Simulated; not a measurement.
# Charge state −1 of Bi_Cl in SrCl2 (Fm-3m), part 2 of 2

Wanted: the geometry of Bi_Cl at charge −1 in SrCl2 (Fm-3m), and the states that it brings. We take a cell of 48 host atoms with 1 Cl taken out and 1 Bi put in.

Plane-wave PAW DFT, PBE; relaxation and single points of a defect supercell at fixed charge in a uniform background.

So far: Starting point; Relaxing the atoms, PBE.

### Step 2. Relaxing the atoms, PBE (continued)

Level of this step: plane-wave PAW DFT, PBE; relaxation of all atoms of a defect supercell at fixed charge in a uniform background.

Step by step:

| step | energy less that of the first step (eV) | largest force component (eV/Å) |
| --- | --- | --- |
| 1 | 0.0000 | 0.8034 |
| 2 | -0.6422 | 0.3478 |
| 3 | -0.7174 | 0.0965 |
| 4 | -0.7442 | 0.0571 |
| 5 | -0.7500 | 0.0795 |
| 6 | -0.7520 | 0.0442 |
| 7 | -0.7550 | 0.0074 |
| 8 | -0.7550 | 0.0074 |

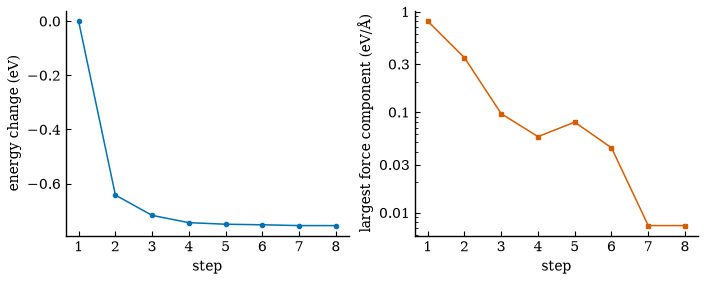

Energy and largest force along the relaxation.

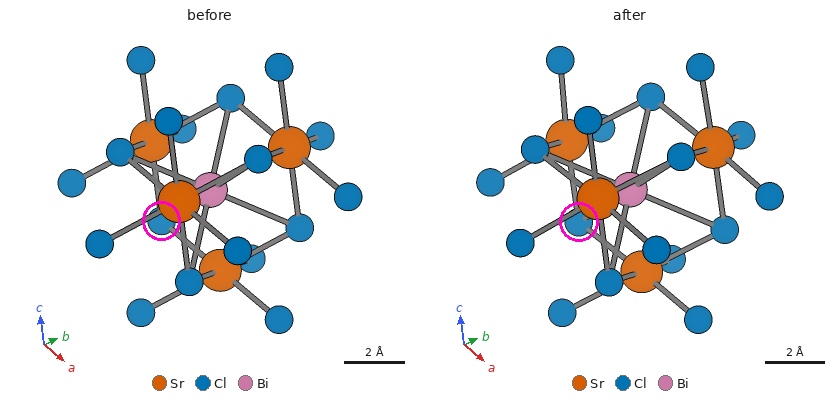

Before and after: the atoms that start within 5 Å of the centre. Cl39, which moves most, is ringed if it is among them.

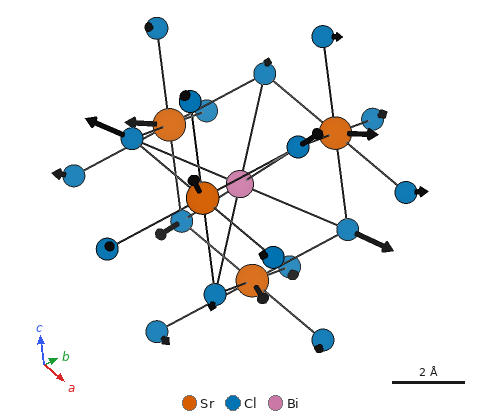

Displacements in the relaxation from the typed sites near the centre, exaggerated, the mean shift taken out; the longest in the cell stands for 0.22 Å.

The atoms that moved most (Å, from the sites as typed, ahead of the random displacement, the mean shift of all atoms taken out):

| atom | dx | dy | dz | length |
| --- | --- | --- | --- | --- |
| Cl39 | 0.001 | -0.220 | -0.001 | 0.220 |
| Cl48 | -0.005 | -0.006 | 0.217 | 0.217 |
| Cl38 | 0.003 | -0.003 | -0.216 | 0.216 |
| Cl47 | -0.002 | 0.214 | -0.003 | 0.214 |
| Sr11 | 0.000 | -0.117 | 0.118 | 0.166 |
| Sr7 | 0.001 | -0.116 | -0.116 | 0.164 |
| Sr10 | 0.003 | 0.118 | -0.110 | 0.161 |
| Sr16 | -0.001 | 0.117 | 0.108 | 0.159 |

The largest force component ends at 0.0074 eV/Å, within the tolerance of 0.02 eV/Å. The energy fell by 0.75 eV, counted from the randomly displaced start.

Neighbours of Bi27 at the end:

| atom | distance (Å) |
| --- | --- |
| Sr11 | 3.181 |
| Sr7 | 3.182 |
| Sr16 | 3.182 |
| Sr10 | 3.182 |
| Cl44 | 3.565 |
| Cl42 | 3.566 |
| Cl39 | 3.734 |
| Cl48 | 3.735 |
| Cl38 | 3.736 |
| Cl47 | 3.739 |

### Step 3. Single point on the relaxed structure

This run also reports how far each state near the gap is spread, and the spin density at the nuclei.

File qm1_M1.point/input.yaml:

```yaml
crystal:
  checkpoint: "../qm1_M1.relax.run"
  host: checkpoint
total_charge: -1
basis:
  ecutwfc: 420
  xc_grid: 2
hamiltonian:
  xc: pbe
kpoints:
  mp_grid: { grid: [1, 1, 1] }
magnetization:
  spin_polarized: true
  initial_magnetization: 1
  spin_locking: { lock_magnetization: hard }
scf:
  occupations: { method: fermi_dirac, width: 0.01 }
  max_iter: 100
output:
  forces: true
  eigenvalues: true
  charged_corrections:
    epsilon: 2.88
    static_epsilon: 8.52
    defect_position: [0.5, 0.5, 0.25]
  eigenstates: { localisation: true }
  populations: true
  efg: {}
checkpoint:
  read: "../qm1_M1.relax.run"
  write: "../qm1_M1.point.run"
  compress: false
  write_wavefunctions: false
  write_every: 100000
```

Run with:

```console
> dft run input.yaml --threads 4 --pin off --max-ram 6594MiB --backend cpu --events-out ev --progress --plain --runs-dir out
```

Numbers of over 12 decimals in the logs are rounded to 6 here.

What it wrote:

```text
[...]
crystal.checkpoint: the structure is that of <dir>, a `relax` run, at its step 8: its result, under pbe at a charge of -1 e; 48 atoms read, 0 with a starting moment; crystal.structure_sha256 for this input is
Sr, Bi: output.efg is read without spin–orbit coupling, which moves field gradients at and beside such atoms by some per cent and up to a factor of two; PAW files take it under magnetization.noncollinear and magnetization.spin_orbit
[...]
Crystal: 48 atoms, lattice volume = 1394.925 Å³
Basis set: ecut = 420 eV, 27211 PW (Γ), exchange–correlation on 180×180×180 points (8 copies of the dense FFT grid, shifted against one another)
Bands: 245, of which v1, the nominal top of the filled ones, is band 197 counted from 1 (196 counted from 0)
Symmetry: 1 space group operations
[...]
k-points: 1
[...]
Starting moments: Σ|m| = 1 μB on 48 of 48 sites; this step starts from the density that it was given
[...]
SCF iter   2: F=-102676.369909 eV  HF=-102676.369909 eV  |F-HF|=1.32e-9  |Δ(HF+E_count)|=  8.00e-10  Δρ=1.86e-7 (↑7.96e-8 ↓1.86e-7)  dr2=1.45e-9  dr2_m=1.22e-10  M=1.000 μB ∫|m|=1.096 μB  ethr=1.00e-12  ⟨swp⟩=2.0  Hψ=773  notcnv=0
SCF 1 converged in 2 iterations: F = -102676.369909 eV  dr2 = 1.45e-9
[...]
SCF converged after 2 iterations
Magnetization: 1.0000 μB (197.0000 up, 196.0000 down)
Absolute magnetization: 1.1028 μB (∫|ρ↑−ρ↓|, with the PAW one-centre terms)
[...]
Per-site moments (μB) at R_I (Å): [(-2.1759958542727566e-5, 1.200258), (-1.441440156859904e-5, 1.200737), (-1.9622267762357655e-5, 1.202344), [... 45 left out ...]
Free energy (F): -102676.369909 eV
[...]
Internal energy: -102676.369909 eV  (E = F + TS)
E sigma→0 (E₀):  -102676.369909 eV
Entropy (-TS):   -0.000000 eV (-0.000 meV/atom)
Fermi energy:    6.506787 (↑ 7.205725, ↓ 6.506787) eV
[...]
--- Forces (eV/Å), atoms counted from 1 ---
  atom   1  Sr    -0.00547016    -0.00404074    -0.00335063
  atom   2  Sr    -0.00230710     0.00031484    -0.00084195
  [... 4 atoms left out ...]
  atom   7  Sr    -0.00615288     0.00015456     0.00059738
  [... 2 atoms left out ...]
  atom  10  Sr    -0.00000985    -0.00352451    -0.00647464
  atom  11  Sr     0.00475970     0.00004379    -0.00180461
  [... 4 atoms left out ...]
  atom  16  Sr    -0.00180054    -0.00229819     0.00744173
  [... 10 atoms left out ...]
  atom  27  Bi    -0.00073779     0.00291478     0.00001609
  [... 10 atoms left out ...]
  atom  38  Cl     0.00073573     0.00190682     0.00130308
  [... 3 atoms left out ...]
  atom  42  Cl     0.00051702    -0.00050684     0.00244024
  [... 1 atom left out ...]
  atom  44  Cl     0.00323318    -0.00040059    -0.00173871
  [... 2 atoms left out ...]
  atom  47  Cl     0.00082433     0.00250679     0.00147253
  atom  48  Cl     0.00061807     0.00180597    -0.00130788
  max |Σ_I F_I| component: 4.51e-5 eV/Å
--- PAW observables at the nuclei: V_zz in 10²¹ V/m², potentials from the cell's mean, atoms counted from 1 ---
  [... 12 lines on atoms farther from the defect left out ...]
  atom   7  Sr V_zz =    -3.947513   η = 0.0356   by run symmetry: allowed
            electrostatic potential = -5505.527054 V   contact ρ = 401064.424442 e/Å³   contact ρ_s (e/Å³): all electrons +0.596659, valence +0.593864
  [... 4 lines on atoms farther from the defect left out ...]
  atom  10  Sr V_zz =    -3.871280   η = 0.0417   by run symmetry: allowed
[...]
atom  11  Sr V_zz =    -3.963865   η = 0.0309   by run symmetry: allowed
[...]
atom  16  Sr V_zz =    -3.865505   η = 0.0589   by run symmetry: allowed
[...]
atom  27  Bi V_zz =  +144.731623   η = 0.0005   by run symmetry: allowed
[...]
atom  38  Cl V_zz =    -2.816101   η = 0.2841   by run symmetry: allowed
[...]
atom  42  Cl V_zz =    +0.781836   η = 0.6167   by run symmetry: allowed
[...]
atom  44  Cl V_zz =    +0.781604   η = 0.5864   by run symmetry: allowed
[...]
atom  47  Cl V_zz =    -2.817010   η = 0.2715   by run symmetry: allowed
[...]
atom  48  Cl V_zz =    -2.818959   η = 0.2834   by run symmetry: allowed
[...]
--- Charged-cell corrections in eV (Makov–Payne, q = -1.000 e, ε = 2.880 of the electrons, 8.520 with the ions) ---
[...]
E_corr1          = +0.646267  (monopole, q²α_M/2εL)
  F Makov-Payne    = n/a  (the rows are of the electrons' constant alone; dft place-levels tells what screens the charge)
[...]
--- Band table (eV) ---
[...]
--- Löwdin populations: 48 sites ---
  site symbol       q [e]    m [muB]
     0     Sr      8.3537    -0.0001
     1     Sr      8.3537    -0.0001
  [... 4 atoms left out ...]
     6     Sr      8.3685     0.0078
  [... 2 atoms left out ...]
     9     Sr      8.3683     0.0081
    10     Sr      8.3685     0.0078
  [... 4 atoms left out ...]
    15     Sr      8.3683     0.0081
  [... 10 atoms left out ...]
    26     Bi     16.3776     0.8297
  [... 10 atoms left out ...]
    37     Cl      7.7289     0.0007
  [... 3 atoms left out ...]
    41     Cl      7.7092     0.0359
  [... 1 atom left out ...]
    43     Cl      7.7092     0.0359
  [... 2 atoms left out ...]
    46     Cl      7.7289     0.0007
    47     Cl      7.7289     0.0007
  spilling = 0.008288 (of n_electrons = 393.000000)
```

Run time: 17 s. Hardware: 4 threads of Arm Neoverse V2, shared host; peak memory 2.2 GiB.

From eigenstates.tsv, first k-point; energies on the run's zero. The participation number counts the atoms that a state is spread over, of 48; bands count from 0.

| spin | band | energy (eV) | occupation | participation | largest share on | share |
| --- | --- | --- | --- | --- | --- | --- |
| down | 190 | 2.773 | 1.00 | 17.6 | Cl42 | 0.10 |
| down | 191 | 2.939 | 1.00 | 26.7 | Cl48 | 0.05 |
| down | 192 | 2.942 | 1.00 | 30.8 | Cl17 | 0.05 |
| down | 193 | 2.942 | 1.00 | 30.8 | Cl19 | 0.06 |
| down | 194 | 6.344 | 1.00 | 2.6 | Bi27 | 0.61 |
| down | 195 | 6.347 | 1.00 | 2.6 | Bi27 | 0.61 |
| down | 196 | 6.661 | 0.00 | 2.7 | Bi27 | 0.60 |
| down | 197 | 8.275 | 0.00 | 47.0 | Cl34 | 0.03 |
| down | 198 | 8.504 | 0.00 | 42.2 | Sr12 | 0.04 |
| down | 199 | 8.504 | 0.00 | 42.2 | Sr5 | 0.04 |
| down | 200 | 8.509 | 0.00 | 43.4 | Sr12 | 0.04 |
| up | 191 | 2.936 | 1.00 | 26.5 | Cl47 | 0.05 |
| up | 192 | 2.938 | 1.00 | 31.0 | Cl17 | 0.05 |
| up | 193 | 2.938 | 1.00 | 31.0 | Cl19 | 0.05 |
| up | 194 | 5.836 | 1.00 | 2.5 | Bi27 | 0.61 |
| up | 195 | 6.132 | 1.00 | 2.5 | Bi27 | 0.61 |
| up | 196 | 6.135 | 1.00 | 2.5 | Bi27 | 0.61 |
| up | 197 | 8.271 | 0.00 | 47.1 | Cl34 | 0.03 |
| up | 198 | 8.487 | 0.00 | 43.6 | Sr12 | 0.04 |
| up | 199 | 8.487 | 0.00 | 43.6 | Sr5 | 0.04 |
| up | 200 | 8.508 | 0.00 | 43.5 | Sr12 | 0.03 |
| up | 201 | 9.069 | 0.00 | 33.9 | Sr12 | 0.05 |

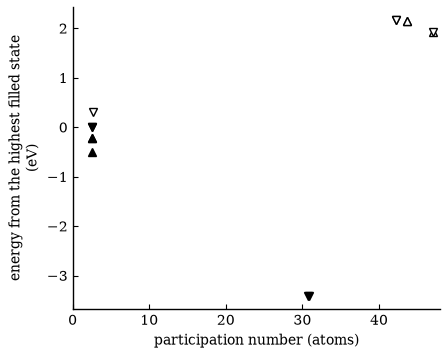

States next to the filling edge at the first k-point: energy against spread. Filled marks are occupied, open marks empty; triangles up and down are the spins.

Under PBE at the zone centre alone, the highest filled state is spin down, spread over 3 of 48 atoms, and the lowest empty one, 0.31 eV above it, is spin down, spread over 3 of 48 atoms.

Valence electrons by atom (Löwdin), nearest atoms first, with the excess over far atoms of the same element, which can also hold differences between inequivalent host sites (the log counts sites from 0):

| atom | distance from the centre (Å) | electrons | excess |
| --- | --- | --- | --- |
| Bi27 | 0.01 | 16.378 | - |
| Sr16 | 3.18 | 8.368 | 0.015 |
| Sr10 | 3.18 | 8.368 | 0.015 |
| Sr7 | 3.18 | 8.368 | 0.015 |
| Sr11 | 3.19 | 8.368 | 0.015 |
| Cl44 | 3.56 | 7.709 | -0.024 |
| Cl42 | 3.57 | 7.709 | -0.024 |
| Cl47 | 3.73 | 7.729 | -0.004 |

The largest moments in the atoms' spheres: Bi27 0.38, Cl44 0.04, Cl42 0.04, Sr10 0.02, Sr16 0.02, Sr7 0.02 μB.

Isotropic hyperfine couplings from the contact spin densities (Fermi contact term with core polarisation, no dipolar part), the largest:

| atom | isotope | distance from the centre (Å) | contact spin density (e/Å³) | A (MHz) |
| --- | --- | --- | --- | --- |
| Bi27 | 209Bi | 0.01 | -6.89 | -746.6 |
| Cl42 | 35Cl | 3.57 | 0.613 | 39.8 |
| Cl44 | 35Cl | 3.56 | 0.612 | 39.8 |
| Sr10 | 87Sr | 3.18 | 0.616 | -17.7 |
| Sr16 | 87Sr | 3.18 | 0.615 | -17.7 |
| Sr7 | 87Sr | 3.18 | 0.597 | -17.2 |
| Sr11 | 87Sr | 3.19 | 0.594 | -17.1 |
| Cl47 | 35Cl | 3.73 | -0.0312 | -2.0 |
| Cl38 | 35Cl | 3.73 | -0.0311 | -2.0 |
| Cl48 | 35Cl | 3.74 | -0.0311 | -2.0 |

From the caveats of place-levels on the PBE run of this state at the zone centre alone, each cut to its opening words:

- charge −1 (1 μB): how wide its charge is, is not read beside other atoms or cores, and a band state would take no correction
- charge −1 (1 μB): its only k-point is the zone centre, where a defect's energies can be off by tenths of an eV or more
- charge −1 (1 μB): flagged: stability check not made

### Step 4. Outcome

- charge: −1
- total moment: 1.00 μB, locked in the input
- energy gained in the first finished relaxation of this state as set up: 0.75 eV, from the randomly displaced start
- largest displacement from the ideal sites: 0.22 Å
- neighbours of Bi27: Sr 3.18, Sr 3.18, Sr 3.18, Sr 3.18, Cl 3.57, Cl 3.57 Å
- correction by place-levels, image charge and alignment (PBE): 0.08 eV
- move of Bi27 off its site: 0.01 Å
- highest filled state at the first k-point: spin down, spread over 3 of 48 atoms
- lowest empty state at the first k-point: 0.31 eV above it, spin down, spread over 3 of 48 atoms
- largest contact hyperfine coupling: -747 MHz (209Bi, Bi27)

**Reading.** At charge −1 the cell relaxes by 0.75 eV from its start (a figure that depends in part on that start) in its first finished relaxation; after the last one (PBE) atoms stand up to 0.22 Å from the ideal sites; at the first k-point the highest filled state is spread over 3 of 48 atoms and the lowest empty one lies 0.31 eV above it. place-levels (PBE) holds charge −1 at 1 μB, and puts (0/−1) at 3.54 eV and (−1/−2) at 4.31 eV above the valence top, with a gap of 5.24 eV. The energy fell by 0.755 eV from the randomly displaced start; against the sites as typed, Cl39 ends farthest off, by 0.22 Å, once the mean shift is taken out. What this leaves open: sampling at the zone centre alone can move energies of charged and open-shell states by tenths of an eV or more in cells of this size; PBE makes the gap too small and tends to spread out bound carriers; spin–orbit coupling, which can matter with heavy atoms, is left out.

[Logs are printed without paths, hosts, clocks, repeated set-up lines and the standing remarks that a program may print on its own settings, such as how far it seeks lower states.]

[Hosts, paths, dates, database ids (printed as entryN), source tags and the programs' standing remarks are cut or masked in the printed files.]

[A defect's name tells the site on which it was built; relaxed atoms can leave that site.]

[For some hosts the program warned that the k-mesh of the response run may be too coarse for force constants and the static dielectric constant; such warnings are not shown here.]
